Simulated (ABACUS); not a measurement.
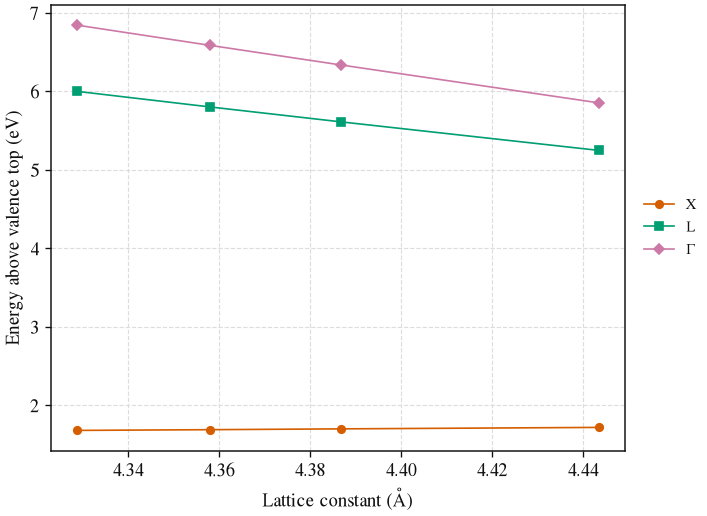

Lowest conduction level at each named k point, counted from the valence-band top at Γ.

System: zincblende SiC, space group F-43m, 2 atoms in the primitive cell. The cell is scaled uniformly. Level of theory: SCAN, SG15 ONCV 1.2 PBE, no spin polarisation, no spin-orbit coupling, 6×6×6 k mesh, 1293 eV cutoff; code ABACUS.

Question: How does each level move from a = 4.329 Å to a = 4.443 Å?

Answer: X rises by 0.04 eV, L falls by 0.75 eV and Γ falls by 0.99 eV.

Question: What are the deformation potentials dE/d ln V?

Answer: Straight lines against ln V have slopes of +0.5 eV at X, −9.6 eV at L and −12.6 eV at Γ.

Question: Which of these conduction levels is lowest, and does that change?

Answer: The lowest is the one at X, over the whole range, so among these points the gap stays indirect.

The values:
```
       cell  X (eV)  L (eV)  Γ (eV)
a = 4.329 Å    1.68    6.00    6.84
a = 4.358 Å    1.69    5.80    6.59
a = 4.387 Å    1.70    5.61    6.34
a = 4.443 Å    1.72    5.25    5.85
```

The potentials were made for another functional. LDA, GGA and most meta-GGA functionals understate gaps.

Wall time of the runs with 2 atoms in the input: SCAN equation of state (3 runs), 4.6 to 6.3 s each; SCAN band structure, 11 s. They ran on 4 MPI ranks of Intel Xeon Platinum 8375C (Ice Lake). The times give a sense of scale, and aren't a controlled comparison. The hosts were shared, so the times are rough.
